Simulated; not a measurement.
# Phonons of CaSe

CaSe in the cubic space group Fm3̄m; a = 5.958 Å. The plot shows phonons computed with PBE by density-functional perturbation theory on 4 × 4 × 4 wavevectors (a plane-wave cutoff of 420 eV and 8 × 8 × 8 k-points), at the computed lattice constants. The density of states is smoothed a little.

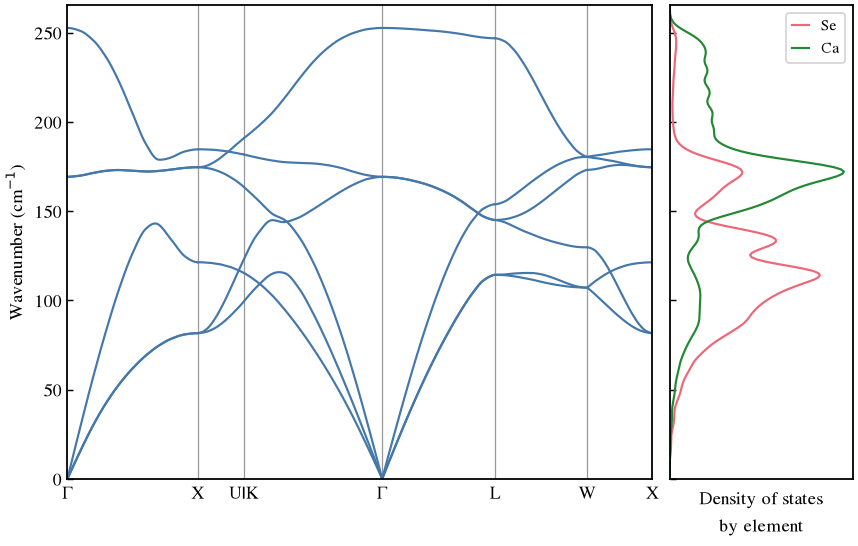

The top of the dispersion is 253 cm⁻¹, reached at Γ. In the lowest 30 % of the frequency range Se has 69 % of the density of states, in the highest quarter Ca has 89 %. The density of states peaks near 172 cm⁻¹; half of all modes lie below 145 cm⁻¹. The zero-point energy comes to 26.7 meV per atom. The LO–TO splitting is included. It puts the highest mode at Γ, approached from X, at 253 cm⁻¹; without it all modes there would lie at 169 cm⁻¹ or below.

The run (DFPT phonons, PBE, CaSe, 2 atoms, k-mesh 8×8×8, cutoff 420 eV, q-mesh 4×4×4) took 1.8 min on 4 threads of Arm Neoverse V1, shared host.
